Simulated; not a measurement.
Geometry relaxation of Al₁₁Cu₆ (part 1 of 3)

Al₁₁Cu₆ (defect cell, 17 atoms in the cell), computed with DFT PBE, scalar-relativistic, plane waves, PAW, no spin polarisation.

The structure derives from a Materials Project entry. It belongs to a series of runs on one base structure; here: Al vacancy (site c), charge +0, atoms relaxed at the host's cell. Figures and captions count atoms from 1; the log counts them from 0 in places.

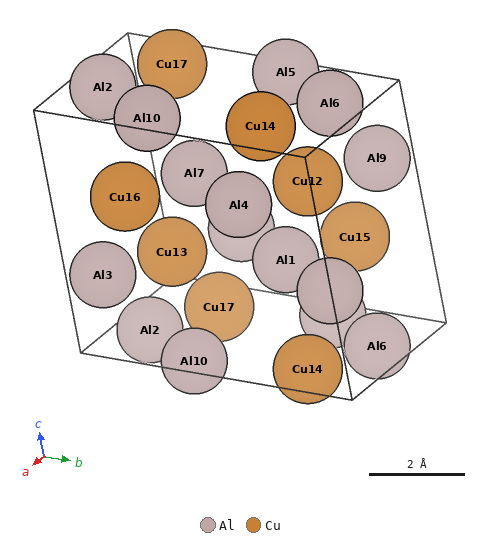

**Figure 1.** The input geometry (spheres-only view of the cell of the calculation, seen slightly off an axis; atoms are numbered from 1 in the order of the input).

The input
```yaml
crystal:
  lattice:
    - [4.0892560504, 0.0, 5.7824626538]
    - [-4.0892560504, 0.0, 5.7824626538]
    - [2.0446280252, -6.1338840756, 2.8912313269]
  atoms:
    - { symbol: Al, position: [0.4583333333, 0.625, 0.3333333333] }
    - { symbol: Al, position: [0.625, 0.125, 1.0] }
    - { symbol: Al, position: [0.9583333333, 0.125, 0.3333333333] }
    - { symbol: Al, position: [0.7916666667, 0.625, 0.6666666667] }
    - { symbol: Al, position: [0.125, 0.625, 0.0] }
    - { symbol: Al, position: [0.375, 0.875, 0.0] }
    - { symbol: Al, position: [0.5416666667, 0.375, 0.6666666667] }
    - { symbol: Al, position: [0.7083333333, 0.875, 0.3333333333] }
    - { symbol: Al, position: [0.0416666667, 0.875, 0.6666666667] }
    - { symbol: Al, position: [0.875, 0.375, 0.0] }
    - { symbol: Al, position: [0.2083333333, 0.375, 0.3333333333] }
    - { symbol: Cu, position: [0.4166666667, 0.75, 0.6666666667] }
    - { symbol: Cu, position: [0.5833333333, 0.25, 0.3333333333] }
    - { symbol: Cu, position: [0.75, 0.75, 0.0] }
    - { symbol: Cu, position: [0.0833333333, 0.75, 0.3333333333] }
    - { symbol: Cu, position: [0.9166666667, 0.25, 0.6666666667] }
    - { symbol: Cu, position: [0.25, 0.25, 1.0] }
basis:
  ecutwfc: 420
  xc_grid: 2
kpoints:
  mp_grid: { grid: [1, 1, 1], shift: [0.0, 0.0, 0.0] }
hamiltonian:
  xc: pbe
scf:
  occupations: { method: gaussian, width: 0.1 }
output:
  forces: true
  stress: false
  eigenvalues: true
relax:
  adjacent_minimum: "off"
  f_tol: 0.025
  max_steps: 45
```

Hardware: 4 threads of Intel Xeon @ 2.50GHz (Skylake/Cascade Lake), 32 GiB of memory available, shared host.

Launch command:
```bash
dft run input.yaml --threads 4 --pin off --max-ram 10240MiB --backend cpu --events-out ev --progress --plain --runs-dir out
```

Log
```
Engine: dft, x86_64-unknown-linux-gnu
Pseudopotentials: kind: paw
Pseudopotential: Al, paw, valence charge 3, recommended cutoff 420 eV (normal), Al.paw
Pseudopotential: Cu, paw, valence charge 19, recommended cutoff 420 eV (normal), Cu.paw
Functional definition: PBE
  parameter kappa = 0.804
  parameter beta = 0.06672455060314922
  exchange = pbe_x(kappa = kappa, mu = beta*pi^2/3)
  correlation = pbe_c(beta = beta)
Crystal: 17 atoms, lattice volume = 290.083 Å³
Basis set: ecut = 420 eV, 5695 PW (Γ), exchange–correlation on 96×96×96 points (8 copies of the dense FFT grid, shifted against one another)
Bands: 91, of which v1, the nominal top of the filled ones, is band 74 counted from 1 (73 counted from 0)
Symmetry: 2 space group operations
Space group: Cm (ITA 8), of the structure as read, at distance tolerance 6.6e-5 Å
k-points: 1
Non-local potential: Al, projectors of the file, l = 0: 2, l = 1: 2, l = 2: 1
Non-local potential: Cu, projectors of the file, l = 0: 3, l = 1: 2, l = 2: 3, l = 3: 1
PAW form: soft (Blöchl's): semilocal exchange-correlation on the pseudo side does not see the compensation charge
PAW one-centre angular grid: Al, 110 points (default); XC on 64 Gauss nodes
PAW one-centre angular grid: Cu, 590 points (default); XC on 64 Gauss nodes
Initial density: superposition of atomic densities (neutral atoms: chi_scale 0, normalization atom), corrected by the library's trained network
Initial wavefunctions: pseudopotential atomic-orbital guess
Functional: x = pbe(κ = 0.804, μ = 0.2195149727645171), c = pbe(β = 0.06672455060314922)
SCF iter   1: F=—  HF=-45670.280545 eV  |F-HF|=—  |Δ(HF+E_count)|=         —  Δρ=1.18e-2  dr2=1.11e0  ethr=1.77e-3  ⟨swp⟩=10.0  Hψ=435  notcnv=0
preconditioner: auto → Resta (q_TF=auto, 2.436 Å⁻¹)  ε∞=10.1  [insulator: Δε(μ)=1.007 eV  Ē_g=7.181 eV  σ=0.100 eV  W_gap=0.68  n_scr=76 (ndim 8)  ℏωp=21.7 eV  f_vac=0.002  D(μ)=17.50/eV (n_scr^D=188)  ε∞_Penn≈10.1]
SCF iter   2: F=—  HF=-45670.139190 eV  |F-HF|=—  |Δ(HF+E_count)|=   1.41e-1  Δρ=5.82e-3  dr2=3.80e-1  ethr=7.57e-4  ⟨swp⟩=2.0  Hψ=114  notcnv=0  defer=6
SCF iter   3: F=—  HF=-45670.076204 eV  |F-HF|=—  |Δ(HF+E_count)|=   6.30e-2  Δρ=7.39e-3  dr2=1.24e-1  ethr=2.59e-4  ⟨swp⟩=2.0  Hψ=137  notcnv=0  defer=6
SCF iter   4: F=—  HF=-45670.046890 eV  |F-HF|=—  |Δ(HF+E_count)|=   2.93e-2  Δρ=1.08e-3  dr2=6.42e-3  ethr=8.44e-5  ⟨swp⟩=2.0  Hψ=146  notcnv=0  defer=7
SCF iter   5: F=—  HF=-45670.046189 eV  |F-HF|=—  |Δ(HF+E_count)|=   7.01e-4  Δρ=4.67e-4  dr2=7.37e-4  ethr=4.37e-6  ⟨swp⟩=2.0  Hψ=134  notcnv=0  defer=7
SCF iter   6: F=—  HF=-45670.046245 eV  |F-HF|=—  |Δ(HF+E_count)|=   5.64e-5  Δρ=4.54e-4  dr2=4.58e-4  ethr=5.01e-7  ⟨swp⟩=2.0  Hψ=154  notcnv=0  defer=7
SCF iter   7: F=—  HF=-45670.046183 eV  |F-HF|=—  |Δ(HF+E_count)|=   6.26e-5  Δρ=1.34e-4  dr2=5.61e-5  ethr=3.11e-7  ⟨swp⟩=2.0  Hψ=155  notcnv=0  defer=7
SCF iter   8: F=-45670.046189 eV  HF=-45670.046190 eV  |F-HF|=1.42e-7  |Δ(HF+E_count)|=   6.76e-6  Δρ=3.09e-5  dr2=3.84e-6  ethr=1.06e-8  ⟨swp⟩=11.0  Hψ=443  notcnv=0
SCF 1 converged in 8 iterations: F = -45670.046189 eV  dr2 = 3.84e-6
  greatest PAW one-centre occupation: 1.000 electrons in one spin orbital (limit 2), on the Cu atom at site 11 (counted from 0), in its partial waves of l = 0
relax step   1: F+E_penalty+E_count = -45670.04618944 eV  Δ(F+E_penalty+E_count) = +0.000e0 eV  max|allowed force component| = 9.465e-1 eV/Å  Δτ_max = 0.0000 Å  (8 SCF iters, dr2 threshold 1.56e-5 eV, accepted)
Initial density: handed on by an earlier stage of this run
Initial wavefunctions: those handed on with the density
iter 1 solved again at ethr=5.44e-5 eV; its pass at ethr=3.10e-3 eV (dr2=8.00e-2 eV) is discarded
SCF iter   1: F=—  HF=-45670.480926 eV  |F-HF|=—  |Δ(HF+E_count)|=         —  Δρ=5.83e-3  dr2=7.98e-2  ethr=5.44e-5  ⟨swp⟩=1.0  Hψ=311  notcnv=0  defer=7
preconditioner: auto → Resta (q_TF=auto, 2.436 Å⁻¹)  ε∞=10.2  [insulator: Δε(μ)=1.082 eV  Ē_g=7.151 eV  σ=0.100 eV  W_gap=0.71  n_scr=76 (ndim 8)  ℏωp=21.7 eV  f_vac=0.000  D(μ)=17.81/eV (n_scr^D=188)  ε∞_Penn≈10.2]
SCF iter   2: F=—  HF=-45670.465789 eV  |F-HF|=—  |Δ(HF+E_count)|=   1.51e-2  Δρ=2.54e-3  dr2=2.12e-2  ethr=5.43e-5  ⟨swp⟩=2.0  Hψ=110  notcnv=0  defer=7
SCF iter   3: F=—  HF=-45670.461352 eV  |F-HF|=—  |Δ(HF+E_count)|=   4.44e-3  Δρ=1.87e-3  dr2=7.61e-3  ethr=1.44e-5  ⟨swp⟩=2.0  Hψ=134  notcnv=0  defer=7
SCF iter   4: F=—  HF=-45670.459802 eV  |F-HF|=—  |Δ(HF+E_count)|=   1.55e-3  Δρ=3.31e-4  dr2=4.71e-4  ethr=5.17e-6  ⟨swp⟩=2.0  Hψ=125  notcnv=0  defer=7
SCF iter   5: F=—  HF=-45670.459750 eV  |F-HF|=—  |Δ(HF+E_count)|=   5.17e-5  Δρ=1.71e-4  dr2=6.16e-5  ethr=3.20e-7  ⟨swp⟩=2.0  Hψ=134  notcnv=0  defer=7
SCF iter   6: F=-45670.459731 eV  HF=-45670.459742 eV  |F-HF|=1.10e-5  |Δ(HF+E_count)|=   8.88e-6  Δρ=7.31e-5  dr2=1.41e-5  ethr=3.81e-8  ⟨swp⟩=11.0  Hψ=375  notcnv=0
SCF 2 converged in 6 iterations: F = -45670.459731 eV  dr2 = 1.41e-5
relax step   2: F+E_penalty+E_count = -45670.45973060 eV  Δ(F+E_penalty+E_count) = -4.135e-1 eV  max|allowed force component| = 4.274e-1 eV/Å  Δτ_max = 0.1070 Å  (6 SCF iters, dr2 threshold 5.60e-5 eV, accepted)
SCF iter   1: F=—  HF=-45670.559651 eV  |F-HF|=—  |Δ(HF+E_count)|=         —  Δρ=4.55e-3  dr2=5.37e-2  ethr=2.27e-4  ⟨swp⟩=4.0  Hψ=195  notcnv=0  defer=8
preconditioner: auto → Resta (q_TF=auto, 2.436 Å⁻¹)  ε∞=10.2  [insulator: Δε(μ)=1.168 eV  Ē_g=7.164 eV  σ=0.100 eV  W_gap=0.66  n_scr=76 (ndim 8)  ℏωp=21.7 eV  f_vac=0.000  D(μ)=17.21/eV (n_scr^D=176)  ε∞_Penn≈10.2]
SCF iter   2: F=—  HF=-45670.545084 eV  |F-HF|=—  |Δ(HF+E_count)|=   1.46e-2  Δρ=2.27e-3  dr2=1.45e-2  ethr=3.65e-5  ⟨swp⟩=2.0  Hψ=109  notcnv=0  defer=8
SCF iter   3: F=—  HF=-45670.540937 eV  |F-HF|=—  |Δ(HF+E_count)|=   4.15e-3  Δρ=1.54e-3  dr2=4.21e-3  ethr=9.86e-6  ⟨swp⟩=2.0  Hψ=139  notcnv=0  defer=8
SCF iter   4: F=—  HF=-45670.539988 eV  |F-HF|=—  |Δ(HF+E_count)|=   9.49e-4  Δρ=2.52e-4  dr2=2.50e-4  ethr=2.86e-6  ⟨swp⟩=2.0  Hψ=148  notcnv=0  defer=8
SCF iter   5: F=—  HF=-45670.539977 eV  |F-HF|=—  |Δ(HF+E_count)|=   1.09e-5  Δρ=1.03e-4  dr2=2.47e-5  ethr=1.70e-7  ⟨swp⟩=2.0  Hψ=133  notcnv=0  defer=8
SCF iter   6: F=-45670.539965 eV  HF=-45670.539975 eV  |F-HF|=9.88e-6  |Δ(HF+E_count)|=   1.97e-6  Δρ=6.34e-5  dr2=8.56e-6  ethr=7.77e-9  ⟨swp⟩=11.0  Hψ=404  notcnv=0
SCF 3 converged in 6 iterations: F = -45670.539965 eV  dr2 = 8.56e-6
  greatest PAW one-centre occupation: 1.000 electrons in one spin orbital (limit 2), on the Cu atom at site 14 (counted from 0), in its partial waves of l = 0
relax step   3: F+E_penalty+E_count = -45670.53996522 eV  Δ(F+E_penalty+E_count) = -8.023e-2 eV  max|allowed force component| = 1.554e-1 eV/Å  Δτ_max = 0.0880 Å  (6 SCF iters, dr2 threshold 1.14e-5 eV, accepted)
SCF iter   1: F=—  HF=-45670.673932 eV  |F-HF|=—  |Δ(HF+E_count)|=         —  Δρ=9.82e-3  dr2=2.01e-1  ethr=6.85e-4  ⟨swp⟩=4.0  Hψ=206  notcnv=0  defer=7
preconditioner: auto → Resta (q_TF=auto, 2.436 Å⁻¹)  ε∞=10.2  [insulator: Δε(μ)=1.111 eV  Ē_g=7.160 eV  σ=0.100 eV  W_gap=0.52  n_scr=76 (ndim 8)  ℏωp=21.7 eV  f_vac=0.000  D(μ)=12.47/eV (n_scr^D=108)  ε∞_Penn≈10.2]
SCF iter   2: F=—  HF=-45670.609761 eV  |F-HF|=—  |Δ(HF+E_count)|=   6.42e-2  Δρ=4.99e-3  dr2=5.50e-2  ethr=1.37e-4  ⟨swp⟩=2.0  Hψ=109  notcnv=0  defer=7
SCF iter   3: F=—  HF=-45670.591054 eV  |F-HF|=—  |Δ(HF+E_count)|=   1.87e-2  Δρ=2.74e-3  dr2=1.32e-2  ethr=3.74e-5  ⟨swp⟩=2.0  Hψ=153  notcnv=0  defer=7
SCF iter   4: F=—  HF=-45670.587773 eV  |F-HF|=—  |Δ(HF+E_count)|=   3.28e-3  Δρ=4.42e-4  dr2=7.84e-4  ethr=8.98e-6  ⟨swp⟩=2.0  Hψ=150  notcnv=0  defer=7
SCF iter   5: F=—  HF=-45670.587698 eV  |F-HF|=—  |Δ(HF+E_count)|=   7.53e-5  Δρ=1.34e-4  dr2=5.34e-5  ethr=5.33e-7  ⟨swp⟩=2.0  Hψ=133  notcnv=0  defer=7
SCF iter   6: F=—  HF=-45670.587689 eV  |F-HF|=—  |Δ(HF+E_count)|=   8.45e-6  Δρ=8.52e-5  dr2=1.57e-5  ethr=3.64e-8  ⟨swp⟩=2.0  Hψ=153  notcnv=0  defer=7
SCF iter   7: F=-45670.587685 eV  HF=-45670.587687 eV  |F-HF|=1.60e-6  |Δ(HF+E_count)|=   2.44e-6  Δρ=3.29e-5  dr2=2.92e-6  ethr=2.17e-9  ⟨swp⟩=9.0  Hψ=400  notcnv=0
SCF 4 converged in 7 iterations: F = -45670.587685 eV  dr2 = 2.92e-6
relax step   4: F+E_penalty+E_count = -45670.58768528 eV  Δ(F+E_penalty+E_count) = -4.772e-2 eV  max|allowed force component| = 1.461e-1 eV/Å  Δτ_max = 0.1249 Å  (7 SCF iters, dr2 threshold 3.20e-6 eV, accepted)
SCF iter   1: F=—  HF=-45670.710517 eV  |F-HF|=—  |Δ(HF+E_count)|=         —  Δρ=1.21e-2  dr2=2.81e-1  ethr=2.66e-3  ⟨swp⟩=4.0  Hψ=215  notcnv=0  defer=7
preconditioner: auto → Resta (q_TF=auto, 2.436 Å⁻¹)  ε∞=10.2  [insulator: Δε(μ)=0.959 eV  Ē_g=7.163 eV  σ=0.100 eV  W_gap=0.50  n_scr=76 (ndim 8)  ℏωp=21.7 eV  f_vac=0.000  D(μ)=11.28/eV (n_scr^D=80)  ε∞_Penn≈10.2]
SCF iter   2: F=—  HF=-45670.618001 eV  |F-HF|=—  |Δ(HF+E_count)|=   9.25e-2  Δρ=6.03e-3  dr2=7.39e-2  ethr=1.91e-4  ⟨swp⟩=3.0  Hψ=183  notcnv=0  defer=7
SCF iter   3: F=—  HF=-45670.591762 eV  |F-HF|=—  |Δ(HF+E_count)|=   2.62e-2  Δρ=3.42e-3  dr2=2.08e-2  ethr=5.03e-5  ⟨swp⟩=2.0  Hψ=153  notcnv=0  defer=7
SCF iter   4: F=—  HF=-45670.586575 eV  |F-HF|=—  |Δ(HF+E_count)|=   5.19e-3  Δρ=5.64e-4  dr2=1.26e-3  ethr=1.41e-5  ⟨swp⟩=2.0  Hψ=147  notcnv=0  defer=7
SCF iter   5: F=—  HF=-45670.586729 eV  |F-HF|=—  |Δ(HF+E_count)|=   1.55e-4  Δρ=1.08e-4  dr2=4.55e-5  ethr=8.57e-7  ⟨swp⟩=2.0  Hψ=129  notcnv=0  defer=7
SCF iter   6: F=—  HF=-45670.586725 eV  |F-HF|=—  |Δ(HF+E_count)|=   4.65e-6  Δρ=5.46e-5  dr2=9.61e-6  ethr=3.09e-8  ⟨swp⟩=2.0  Hψ=133  notcnv=0  defer=7
SCF iter   7: F=—  HF=-45670.586727 eV  |F-HF|=—  |Δ(HF+E_count)|=   2.04e-6  Δρ=7.04e-5  dr2=8.71e-6  ethr=1.92e-9  ⟨swp⟩=11.0  Hψ=409  notcnv=0
SCF iter   8: F=-45670.586724 eV  HF=-45670.586724 eV  |F-HF|=3.88e-8  |Δ(HF+E_count)|=   2.18e-6  Δρ=7.98e-6  dr2=2.95e-7  ethr=1.92e-9  ⟨swp⟩=4.0  Hψ=347  notcnv=0
SCF 5 converged in 8 iterations: F = -45670.586724 eV  dr2 = 2.95e-7
relax step   5: F+E_penalty+E_count = -45670.58672434 eV  Δ(F+E_penalty+E_count) = +9.609e-4 eV  max|allowed force component| = 1.723e-1 eV/Å  Δτ_max = 0.1949 Å  (8 SCF iters, dr2 threshold 2.82e-6 eV, rejected (line search))
```

Cost: the PBE relaxation behind this (17 atoms in its input) took 16 s of wall time on 4 threads of Intel Xeon Platinum 8259CL (Skylake/Cascade Lake). The machine was shared, so the time is rough. The program was a development build.
